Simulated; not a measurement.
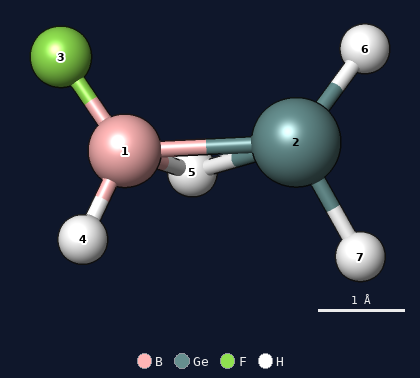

Figure 1. The structure as given in the input (ball-and-stick view, seen at a tilt; atoms are numbered from 1 in the order of the input). Sticks mark near contacts.

## Single-point calculation, with input and output: GeBH₄F

GeBH₄F, computed with RKS PBE-D4/def2-TZVPP.

The geometry comes from this level: PBE0-D4/def2-TZVP.

Log
```
Functional definition: PBE
  name "PBE"
  cite "Perdew, Burke & Ernzerhof, Phys. Rev. Lett. 77, 3865 (1996) doi:10.1103/PhysRevLett.77.3865"
  parent pbe
  parameter kappa = 0.804
  parameter beta = 0.06672455060314922
  exchange = pbe_x(kappa = kappa, mu = beta*pi^2/3)
  correlation = pbe_c(beta = beta)
919 factors; their error is unknown
mean field evaluation 1: about -59960.9760 eV, gradient 4.8e1 eV
mean field evaluation 2: about -59945.8936 eV, gradient 9.7e1 eV
mean field evaluation 4: about -59965.5828 eV, gradient 8.0e0 eV
mean field evaluation 8: about -59965.7109 eV, gradient 1.4e-1 eV
mean field evaluation 16: about -59965.6950 eV, gradient 1.4e-4 eV
mean field -59965.69503807 eV, -2203.6986464412 hartree, gradient 2.6e-5 eV, S^2 0.000000; 0 other end points of the search recorded, 0 dependent functions left out
reference -59965.69507652 eV, -2203.6986478540 hartree; 25, 25 occupied and 141, 141 virtual orbitals, 919 factors
Total energy: -59965.79121217 eV, -2203.7021807743 hartree
```

This output came from the following input.

Input
```yaml
crystal:
  periodic: [false, false, false]
  atoms:
    - {symbol: B, position_ang: [-0.799649, -0.487649, -0.386965]}
    - {symbol: Ge, position_ang: [0.706009, 0.089654, 0.808843]}
    - {symbol: F, position_ang: [-2.042716, -0.020886, -0.216424]}
    - {symbol: H, position_ang: [-0.581970, -1.420661, -1.101375]}
    - {symbol: H, position_ang: [0.081973, 0.557400, -0.759202]}
    - {symbol: H, position_ang: [0.736921, 1.466145, 1.503271]}
    - {symbol: H, position_ang: [2.127666, -0.238483, 0.315558]}
basis:
  gaussian: {orbitals: def2-TZVPP}
hamiltonian: {xc: pbe, dispersion: d4}
```

Launch command:
```bash
dft run in.yaml --threads 2 --pin off --events-out ev --progress --plain --max-ram 4352MiB
```

Results in brief

```json
{"quantity": "outcome", "value": "converged"}
{"quantity": "total energy", "value": "−59965.7912 eV"}
{"quantity": "mean-field energy", "value": "−59965.6951 eV"}
{"quantity": "dispersion energy", "value": "−0.0961 eV"}
{"quantity": "SCF solution under orbital rotations", "value": "stable"}
{"quantity": "hardware", "value": "2 threads of Arm Neoverse V2, 23 GiB of memory available, shared host"}
{"quantity": "wall time", "value": "1.4 s (CPU time 2.6 s)"}
{"quantity": "peak memory", "value": "0.16 GiB"}
```
